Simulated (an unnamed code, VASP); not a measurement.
# Cu2O (Cuprite) in two plane-wave programs

Aim: how closely do two programs agree when they are given the same cell, functional and k mesh? The cell comes out of the VASP series on this material, whose earlier steps may have relaxed, scaled or displaced it; both programs get it as it stands.

Program: the unnamed code. Level of theory: plane waves, with VASP 6.6.1 beside it; single point at PBE and band structure at PBE. Results are calculated unless marked as measured.

## Step 1: Set-up

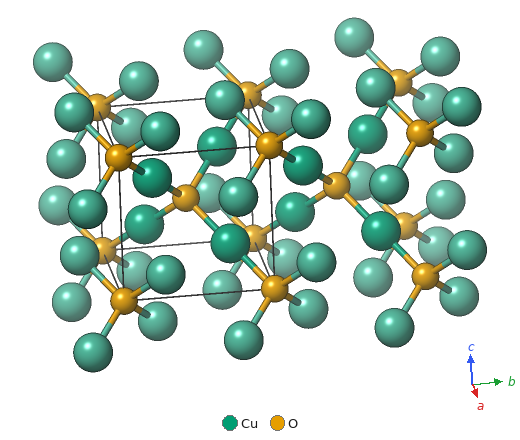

Start, viewed slightly off an axis; copper teal, oxygen orange. 1×2×1 cells are drawn. Some periodic images of atoms are drawn too.

Structure file:

```cif
data_structure
_symmetry_space_group_name_H-M 'Pn-3m:1'
_symmetry_Int_Tables_number 224
_cell_length_a 4.3078
_cell_length_b 4.3078
_cell_length_c 4.3078
_cell_angle_alpha 90.000
_cell_angle_beta 90.000
_cell_angle_gamma 90.000
_cell_volume 79.94
loop_
_atom_site_label
_atom_site_type_symbol
_atom_site_symmetry_multiplicity
_atom_site_Wyckoff_symbol
_atom_site_fract_x
_atom_site_fract_y
_atom_site_fract_z
_atom_site_occupancy
Cu1 Cu 4 b 0.25000 0.25000 0.25000 1
O1 O 2 a 0.00000 0.00000 0.00000 1
```

## Step 2: VASP: single point, PBE

A single point gives forces, pressure and levels at one fixed geometry, so differences don't come from the geometry; what else differs is listed under the comparison.

Lines of VASP's logs that name or quote its potential files are left out.

File INCAR:

```
SYSTEM = Cu2O
PREC = Accurate
ENCUT = 520
EDIFF = 1E-06
NELM = 100
ISMEAR = 0
SIGMA = 0.05
LREAL = .FALSE.
ALGO = Normal
GGA = PE
NBANDS = 34
LASPH = .TRUE.
LORBIT = 11
LWAVE = .FALSE.
LCHARG = .TRUE.
ISIF = 2
LELF = .TRUE.
LVHAR = .TRUE.
```

File POSCAR:

```
Cu2O
1.0
    4.3078385414      0.0000000000      0.0000000000
    0.0000000000      4.3078385414      0.0000000000
    0.0000000000      0.0000000000      4.3078385414
Cu O
4 2
Direct
    0.2500000000      0.2500000000      0.2500000000
    0.2500000000      0.7500000000      0.7500000000
    0.7500000000      0.7500000000      0.2500000000
    0.7500000000      0.2500000000      0.7500000000
    0.0000000000      0.0000000000      0.0000000000
    0.5000000000      0.5000000000      0.5000000000
```

File KPOINTS:

```
Automatic mesh
0
Gamma
5 5 5
0 0 0
```

The projector-augmented-wave data sets are Cu and O (PBE family, release 64).

Command:

```sh
> mpirun -np 4 vasp_std
```

Numbers of over 12 decimals in the logs are rounded to 6 here.

The program printed:

```text
[banner, memory and clock lines left out]
running    4 mpi-ranks, on    1 nodes
 distrk:  each k-point on    4 cores,    1 groups
 distr:  one band on    1 cores,    4 groups

 POSCAR found type information on POSCAR CuO
 POSCAR found :  2 types and       6 ions
 LDA part: xc-table for (Slater+PW92), standard interpolation
|                                                                             |
|           W    W    AA    RRRRR   N    N  II  N    N   GGGG   !!!           |
|           W    W   A  A   R    R  NN   N  II  NN   N  G    G  !!!           |
|           W    W  A    A  R    R  N N  N  II  N N  N  G       !!!           |
|           W WW W  AAAAAA  RRRRR   N  N N  II  N  N N  G  GGG   !            |
|           WW  WW  A    A  R   R   N   NN  II  N   NN  G    G                |
|           W    W  A    A  R    R  N    N  II  N    N   GGGG   !!!           |
|                                                                             |
|     The number of bands has been changed from the values supplied in        |
|     The orbitals not found in the WAVECAR file will be initialized with     |
|     random numbers, which is usually adequate. For correlated               |
|     calculations, however, you should redo the groundstate calculation.     |
|     I found NBANDS = 34. Now, NBANDS = 36.                                  |
|                                                                             |

 POSCAR, INCAR and KPOINTS ok, starting setup
 FFT: planning ... GRIDC
 FFT: planning ... GRID_SOFT
 FFT: planning ... GRID
 WAVECAR not read
 entering main loop
       N       E                     dE             d eps       ncg     rms          rms(c)
DAV:   1     0.537123860057E+03    0.53712E+03   -0.25269E+04   720   0.241E+03
DAV:   2     0.594380703278E+02   -0.47769E+03   -0.45706E+03   720   0.456E+02
DAV:   3    -0.276672047380E+02   -0.87105E+02   -0.83152E+02   944   0.215E+02
DAV:   4    -0.332723762058E+02   -0.56052E+01   -0.55177E+01  1080   0.603E+01
DAV:   5    -0.333367961449E+02   -0.64420E-01   -0.64380E-01   956   0.775E+00    0.183E+01
DAV:   6    -0.305625495399E+02    0.27742E+01   -0.54992E+01   952   0.136E+02    0.126E+01
DAV:   7    -0.272190540753E+02    0.33435E+01   -0.14021E+01   924   0.894E+01    0.319E+00
DAV:   8    -0.273168434322E+02   -0.97789E-01   -0.17667E+00   868   0.752E+00    0.159E+00
DAV:   9    -0.272952274095E+02    0.21616E-01   -0.10742E-01   960   0.424E+00    0.694E-01
DAV:  10    -0.272878367844E+02    0.73906E-02   -0.43398E-02  1004   0.327E+00    0.289E-01
DAV:  11    -0.272867703655E+02    0.10664E-02   -0.70436E-03  1112   0.952E-01    0.781E-02
DAV:  12    -0.272866807092E+02    0.89656E-04   -0.96240E-04   912   0.316E-01    0.211E-02
DAV:  13    -0.272866917143E+02   -0.11005E-04   -0.13057E-04   976   0.173E-01    0.979E-03
DAV:  14    -0.272866902678E+02    0.14465E-05   -0.12894E-05   800   0.734E-02    0.227E-03
DAV:  15    -0.272866902155E+02    0.52278E-07   -0.19431E-06   484   0.179E-02
   1 F= -.27286690E+02 E0= -.27286690E+02  d E =-.399611E-11
```

Hardware: 4 MPI ranks of Intel Xeon 6975P-C (Granite Rapids), shared host.

From OUTCAR (step 2):

```text
ion  position               nearest neighbor table
   1  0.250  0.250  0.250-   5 1.87   6 1.87
   2  0.250  0.750  0.750-   5 1.87   6 1.87
   3  0.750  0.750  0.250-   5 1.87   6 1.87
   4  0.750  0.250  0.750-   5 1.87   6 1.87
   5  0.000  0.000  0.000-   1 1.87   2 1.87   3 1.87   4 1.87
   6  0.500  0.500  0.500-   1 1.87   2 1.87   3 1.87   4 1.87

  LATTYP: Found a simple cubic cell.
 ALAT       =     4.3078385414

 Subroutine GETGRP returns: Found 48 space group operations
 (whereof 24 operations were pure point group operations)

The static configuration has the point symmetry T_d .
 The point group associated with its full space group is O_h .

 Found     10 irreducible k-points:

   k-points           NKPTS =     10   k-points in BZ     NKDIM =     10   number of bands    NBANDS=     36

   dimension x,y,z NGX =    32 NGY =   32 NGZ =   32
   dimension x,y,z NGXF=    64 NGYF=   64 NGZF=   64

   ENCUT  =  520.0 eV  38.22 Ry    6.18 a.u.   8.01  8.01  8.01*2*pi/ulx,y,z

   NELECT =      56.0000    total number of electrons

 k-points in reciprocal lattice and weights: Automatic mesh
   0.00000000  0.00000000  0.00000000       0.008
   0.20000000  0.00000000  0.00000000       0.048
   0.40000000  0.00000000  0.00000000       0.048
   0.20000000  0.20000000  0.00000000       0.096
   0.40000000  0.20000000  0.00000000       0.192
   0.40000000  0.40000000  0.00000000       0.096
   0.20000000  0.20000000  0.20000000       0.064
   0.40000000  0.20000000  0.20000000       0.192
   0.40000000  0.40000000  0.20000000       0.192
   0.40000000  0.40000000  0.40000000       0.064

 average (electrostatic) potential at core
       1 -66.3125       2 -66.3125       3 -66.3125       4 -66.3125       5 -72.2049
       6 -72.2049

 E-fermi :   4.6599

 k-point     1 :       0.0000    0.0000    0.0000
  band No.  band energies     occupation
    ...
     24       2.9074      2.00000
     25       2.9074      2.00000
     26       4.4049      2.00000
     27       4.4049      2.00000
     28       4.4049      2.00000
     29       4.8711      0.00000
     30       5.7691      0.00000
     31       5.7691      0.00000
     32      12.1532      0.00000
     33      12.1532      0.00000
    ...

 k-point     2 :       0.2000    0.0000    0.0000
  band No.  band energies     occupation
    ...
     24       2.8873      2.00000
     25       2.8873      2.00000
     26       3.4168      2.00000
     27       4.3130      2.00000
     28       4.3130      2.00000
     29       5.2140      0.00000
     30       6.3505      0.00000
     31       6.7811      0.00000
     32      11.6427      0.00000
     33      11.9418      0.00000
    ...

 k-point     3 :       0.4000    0.0000    0.0000
  band No.  band energies     occupation
    ...
     24       2.8064      2.00000
     25       3.1820      2.00000
     26       3.1820      2.00000
     27       4.0916      2.00000
     28       4.0916      2.00000
     29       6.0953      0.00000
     30       6.9959      0.00000
     31       7.7560      0.00000
     32       9.6728      0.00000
     33      11.7032      0.00000
    ...

  Total       -0.0187519     -0.0187519     -0.0187519      0.0000000      0.0000000      0.0000000
  in kB       -0.3758173     -0.3758173     -0.3758173      0.0000000      0.0000000      0.0000000
  external PRESSURE =      -0.3758173 kB  Pullay stress =       0.0000000 kB

  energy-cutoff  :      520.00
  volume of cell :       79.94
      direct lattice vectors                 reciprocal lattice vectors
     4.307838541  0.000000000  0.000000000     0.232134977  0.000000000  0.000000000
     0.000000000  4.307838541  0.000000000     0.000000000  0.232134977  0.000000000
     0.000000000  0.000000000  4.307838541     0.000000000  0.000000000  0.232134977

 POSITION                                       TOTAL-FORCE (eV/Angst)
 -----------------------------------------------------------------------------------
      1.07696      1.07696      1.07696        -0.000000     -0.000000      0.000000
      1.07696      3.23088      3.23088        -0.000000     -0.000000     -0.000000
      3.23088      3.23088      1.07696        -0.000000      0.000000     -0.000000
      3.23088      1.07696      3.23088         0.000000      0.000000      0.000000
      0.00000      0.00000      0.00000         0.000000     -0.000000     -0.000000
      2.15392      2.15392      2.15392         0.000000     -0.000000     -0.000000
 -----------------------------------------------------------------------------------
    total drift:                               -0.000000      0.000000      0.000000

  FREE ENERGIE OF THE ION-ELECTRON SYSTEM (eV)
  ---------------------------------------------------
  free  energy   TOTEN  =       -27.2866902155 eV

  energy  without entropy=      -27.2866902155  energy(sigma->0) =      -27.28669022

 total charge
# of ion       s       p       d       tot
------------------------------------------
    1        0.414   0.305   9.224   9.943
    2        0.414   0.305   9.224   9.943
    3        0.414   0.305   9.224   9.943
    4        0.414   0.305   9.224   9.943
    5        1.544   3.466   0.000   5.010
    6        1.544   3.466   0.000   5.010
--------------------------------------------------
tot          4.744   8.152  36.897  49.793

[... 3 further parts left out ...]
```

The run ends at a pressure of -0.04 GPa.

## Step 3: unnamed code: single point, PBE

The unnamed code runs on its default PAW (the set named soft_2) files.

The same cell, functional, mesh and smearing now go to the unnamed code, which takes its cutoff from its data sets.

File input.yaml:

```yaml
crystal:
  lattice:
    - [4.3078385414, 0.0, 0.0]
    - [0.0, 4.3078385414, 0.0]
    - [0.0, 0.0, 4.3078385414]
  atoms:
    - { symbol: Cu, position: [0.25, 0.25, 0.25] }
    - { symbol: Cu, position: [0.25, 0.75, 0.75] }
    - { symbol: Cu, position: [0.75, 0.75, 0.25] }
    - { symbol: Cu, position: [0.75, 0.25, 0.75] }
    - { symbol: O, position: [0.0, 0.0, 0.0] }
    - { symbol: O, position: [0.5, 0.5, 0.5] }
hamiltonian:
  xc: pbe
  pseudopotentials: { kind: paw }
kpoints:
  mp_grid: { grid: [5, 5, 5] }
scf:
  occupations: { method: gaussian, width: 0.05 }
  n_extra_bands: 5
output:
  forces: true
  stress: true
  eigenvalues: true
```

Command:

```sh
> dft run input.yaml --threads 4 --pin off --max-ram 9216MiB --backend cpu --events-out ev --progress --plain --runs-dir out
```

The program printed:

```text
scf.n_extra_bands = 5 over 44 filled bands (N_el = 88.0): the run solves 49 bands
Engine: dft, aarch64-unknown-linux-gnu
Pseudopotentials: kind: paw
Pseudopotential: Cu, paw, valence charge 19, recommended cutoff 420 eV (normal), Cu.paw
Pseudopotential: O, paw, valence charge 6, recommended cutoff 420 eV (normal), O.paw
Functional definition: PBE
  parameter kappa = 0.804
  parameter beta = 0.066725
  exchange = pbe_x(kappa = kappa, mu = beta*pi^2/3)
  correlation = pbe_c(beta = beta)
Crystal: 6 atoms, lattice volume = 79.943 Å³
Basis set: ecut = 420 eV, 1551 PW (Γ), exchange–correlation on 60×60×60 points (8 copies of the dense FFT grid, shifted against one another)
Bands: 49, of which v1, the nominal top of the filled ones, is band 44 counted from 1 (43 counted from 0)
Symmetry: 48 space group operations
Space group: Pn-3m (ITA 224), of the structure as read, at distance tolerance 4.3e-5 Å
k-points: 10 of 125
Non-local potential: Cu, projectors of the file, l = 0: 3, l = 1: 2, l = 2: 3, l = 3: 1
Non-local potential: O, projectors of the file, l = 0: 2, l = 1: 2, l = 2: 1
PAW form: soft (Blöchl's): semilocal exchange-correlation on the pseudo side does not see the compensation charge
PAW one-centre angular grid: Cu, 590 points (default); XC on 64 Gauss nodes
PAW one-centre angular grid: O, 110 points (default); XC on 64 Gauss nodes
Initial density: superposition of atomic densities (neutral atoms: chi_scale 0, normalization atom), corrected by the library's trained network
Initial wavefunctions: pseudopotential atomic-orbital guess
Functional: x = pbe(κ = 0.804, μ = 0.219515), c = pbe(β = 0.066725)
SCF iter   1: F=—  HF=-27632.987145 eV  |F-HF|=—  |Δ(HF+E_count)|=         —  Δρ=1.60e-3  dr2=8.95e-4  ethr=1.77e-3  ⟨swp⟩=6.1  Hψ=1791  notcnv=0
preconditioner: auto → Resta (q_TF=auto, 2.772 Å⁻¹)  ε∞=17.3  [insulator: Δε(μ)=0.464 eV  Ē_g=7.690 eV  σ=0.050 eV  W_gap=1.00  n_scr=26 (ndim 8)  ℏωp=31.1 eV  f_vac=0.024  D(μ)=0.00/eV (n_scr^D=0)  ε∞_Penn≈17.3]
SCF iter   2: F=—  HF=-27632.987602 eV  |F-HF|=—  |Δ(HF+E_count)|=   4.58e-4  Δρ=6.52e-4  dr2=1.70e-4  ethr=1.02e-6  ⟨swp⟩=2.9  Hψ=1012  notcnv=0
SCF iter   3: F=—  HF=-27632.987777 eV  |F-HF|=—  |Δ(HF+E_count)|=   1.75e-4  Δρ=7.57e-4  dr2=2.60e-4  ethr=1.94e-7  ⟨swp⟩=2.0  Hψ=921  notcnv=0
SCF iter   4: F=—  HF=-27632.987786 eV  |F-HF|=—  |Δ(HF+E_count)|=   8.87e-6  Δρ=1.44e-4  dr2=1.17e-5  ethr=1.94e-7  ⟨swp⟩=2.0  Hψ=691  notcnv=0
SCF iter   5: F=—  HF=-27632.987639 eV  |F-HF|=—  |Δ(HF+E_count)|=   1.47e-4  Δρ=1.16e-4  dr2=1.03e-5  ethr=1.33e-8  ⟨swp⟩=2.0  Hψ=761  notcnv=0
SCF iter   6: F=—  HF=-27632.987638 eV  |F-HF|=—  |Δ(HF+E_count)|=   1.89e-6  Δρ=4.05e-5  dr2=1.18e-6  ethr=1.17e-8  ⟨swp⟩=2.0  Hψ=758  notcnv=0
SCF iter   7: F=—  HF=-27632.987637 eV  |F-HF|=—  |Δ(HF+E_count)|=   7.14e-8  Δρ=1.72e-5  dr2=1.20e-7  ethr=1.34e-9  ⟨swp⟩=2.0  Hψ=717  notcnv=0
SCF iter   8: F=-27632.987638 eV  HF=-27632.987638 eV  |F-HF|=1.47e-8  |Δ(HF+E_count)|=   1.00e-7  Δρ=9.82e-6  dr2=4.19e-8  ethr=1.14e-10  ⟨swp⟩=5.9  Hψ=1702  notcnv=0
SCF 1 converged in 8 iterations: F = -27632.987638 eV  dr2 = 4.19e-8
  greatest PAW one-centre occupation: 1.000 electrons in one spin orbital (limit 2), on the Cu atom at site 3 (counted from 0), in its partial waves of l = 0
SCF converged after 8 iterations
Free energy (F): -27632.987638 eV
Harris-Foulkes:  -27632.987638 eV  (|F-HF|=1.47e-8)
Internal energy: -27632.987638 eV  (E = F + TS)
E sigma→0 (E₀):  -27632.987638 eV
Fermi energy:    10.658169 eV
--- Per-component energies (eV) ---
  E_band       = -1869.463602
  E_kinetic    = 1542.662836
  E_local      = -19972.761684  (includes V_loc(G=0)·N_el)
  E_nonlocal   = 1677.645522
  E_hartree    = 8714.439513
  E_xc         = -497.567328
  E_vxc        = -639.507166  (∫ρ·V_xc dr)
  E_paw        = -6983.192094  (= ΣΔE_a)
  E_vpaw       = -1906.413134  (= ΣTr[D̂ρ^β])
  E_aug_tail   = 0.005634  (compensation charges beyond the density's cutoff)
  E_ewald      = -12114.220038
  E_smearing   = -0.000000  (= −TS)
  E_closure    = 0.000000  (closes the sum)
  Σ components = -27632.987638   (vs F -27632.987638, Δ=0.00e0)
--- Forces (eV/Å), atoms counted from 1 ---
  atom   1  Cu     0.00000000    -0.00000000     0.00000000
  atom   2  Cu     0.00000000    -0.00000000     0.00000000
  atom   3  Cu     0.00000000     0.00000000    -0.00000000
  atom   4  Cu     0.00000000    -0.00000000     0.00000000
  atom   5  O      0.00000000     0.00000000     0.00000000
  atom   6  O      0.00000000     0.00000000    -0.00000000
  max |Σ_I F_I| component: 2.31e-18 eV/Å
--- Stress (GPa, compression-positive) ---
       -0.693309       0.000000       0.000000
        0.000000      -0.693309       0.000000
        0.000000       0.000000      -0.693309
  P = ⅓ Tr σ = -0.6933 GPa (-6.933 kbar)
--- Band table (eV; the first three rows and the last of 10) ---
  k-point 0: bands = [... 40 lower, 8.9457, 10.4244, 10.4244, 10.4244, 10.8862, 11.7502, 11.7502, 18.1334, ... 1 higher]
  k-point 1: bands = [... 40 lower, 8.9202, 9.4261, 10.3318, 10.3318, 11.2258, 12.3363, 12.7750, 17.6237, ... 1 higher]
  k-point 2: bands = [... 40 lower, 9.2013, 9.2013, 10.1095, 10.1095, 12.1007, 12.9958, 13.7457, 15.6621, ... 1 higher]
  k-point 9: bands = [... 40 lower, 9.5192, 9.6052, 9.7978, 9.7978, 12.8593, 13.1546, 13.1546, 14.6584, ... 1 higher]
```

Run time: 0.92 s. Hardware: 4 threads of Arm Neoverse V1, shared host; peak memory 0.38 GiB.

The run ends at a pressure of -0.69 GPa.

## Step 4: Differences

Known differences besides the PAW data sets themselves: the data sets hold 88 valence electrons in the unnamed code (default PAW (the set named soft_2) files) and 56 in VASP; the cutoff is 420 eV in the unnamed code and 520 eV in VASP. Total energies have different zeros and are not compared.

Both answers:

| quantity | unnamed code | VASP | difference |
| --- | --- | --- | --- |
| pressure (GPa) | -0.69 | -0.04 | -0.66 |
| gap on the k mesh (eV) | 0.462 | 0.466 | -0.004 |

The unnamed code's pressure holds a Pulay correction of 0.39 GPa; VASP's holds none.

## Step 5: Looking for the cause

An all-electron run, which needs no data sets, serves as referee.

```
                              run  difference in gap on the k mesh (eV)
                         as above                               -0.0044
The unnamed code's all-electron LAPW method                               -1.8e-4
```

The further unnamed-code run took 12 s on 4 threads of Arm Neoverse V1, shared host.

## Step 6: unnamed code: band structure, PBE

Levels along a path test the potential and the projectors away from the mesh points.

The cell comes out of the VASP series on this material, whose earlier steps may have relaxed, scaled or displaced it; both programs get it as it stands.

input.yaml, the sections that differ from step 3:

```yaml
kpoints:
  mp_grid: { grid: [5, 5, 5] }
  band_path:
    path:
      - [0.0, 0.0, 0.0]
      - [0.0, 0.1, 0.0]
      - [0.0, 0.2, 0.0]
      - [0.0, 0.3, 0.0]
      - [0.0, 0.43333, 0.0]
      - [0.0, 0.5, 0.0]
      - [0.1, 0.5, 0.0]
      - [0.2, 0.5, 0.0]
      - [0.33333, 0.5, 0.0]
      - [0.43333, 0.5, 0.0]
      - [0.5, 0.5, 0.0]
      - [0.36667, 0.36667, 0.0]
      - [0.26667, 0.26667, 0.0]
      - [0.16667, 0.16667, 0.0]
      - [0.06667, 0.06667, 0.0]
      - [0.03333, 0.03333, 0.03333]
      - [0.13333, 0.13333, 0.13333]
      - [0.23333, 0.23333, 0.23333]
      - [0.33333, 0.33333, 0.33333]
      - [0.46667, 0.46667, 0.46667]
      - [0.46667, 0.5, 0.46667]
      - [0.36667, 0.5, 0.36667]
      - [0.23333, 0.5, 0.23333]
      - [0.13333, 0.5, 0.13333]
      - [0.03333, 0.5, 0.03333]
      - [0.5, 0.5, 0.03333]
      - [0.5, 0.5, 0.16667]
      - [0.5, 0.5, 0.26667]
      - [0.5, 0.5, 0.36667]
      - [0.5, 0.5, 0.5]
    npoints: 1
scf:
  occupations: { method: gaussian, width: 0.05 }
  n_extra_bands: 9
# crystal, hamiltonian, output: as in step 3
```

The program printed:

```text
[...]
Crystal: 6 atoms, lattice volume = 79.943 Å³
Basis set: ecut = 420 eV, 1551 PW (Γ), exchange–correlation on 60×60×60 points (8 copies of the dense FFT grid, shifted against one another)
Bands: 53, of which v1, the nominal top of the filled ones, is band 44 counted from 1 (43 counted from 0)
Symmetry: 48 space group operations
[...]
k-points: 10 of 125
[...]
k-point 0: bands = [... 40 lower, 8.9457, 10.4244, 10.4244, 10.4244, 10.8861, 11.7502, 11.7502, 18.1333, ... 5 higher]
  k-point 1: bands = [... 40 lower, 8.9202, 9.4261, 10.3318, 10.3318, 11.2258, 12.3363, 12.7750, 17.6237, ... 5 higher]
  k-point 2: bands = [... 40 lower, 9.2013, 9.2013, 10.1094, 10.1094, 12.1007, 12.9958, 13.7457, 15.6621, ... 5 higher]
  k-point 9: bands = [... 40 lower, 9.5192, 9.6052, 9.7978, 9.7978, 12.8593, 13.1546, 13.1546, 14.6583, ... 5 higher]
[key lines of the parts left out:]
SCF converged after 8 iterations
Free energy (F): -27632.987638 eV
Fermi energy:    10.658159 eV
P = ⅓ Tr σ = -0.6933 GPa (-6.933 kbar)
```

The job ended after 1.8 s (4 threads; peak memory 0.39 GiB; 6.2 s of CPU time).

(Part 1 of 2 ends here.)

[Lines on the potential files, build, host, timing and source positions are cut from VASP's logs without a mark.]

[Logs are printed without paths, hosts, clocks, repeated set-up lines and the standing remarks that a program may print on its own settings, such as how far it seeks lower states.]

[Hosts, paths, dates, database ids (printed as entryN), source tags and the programs' standing remarks are cut or masked in the printed files.]
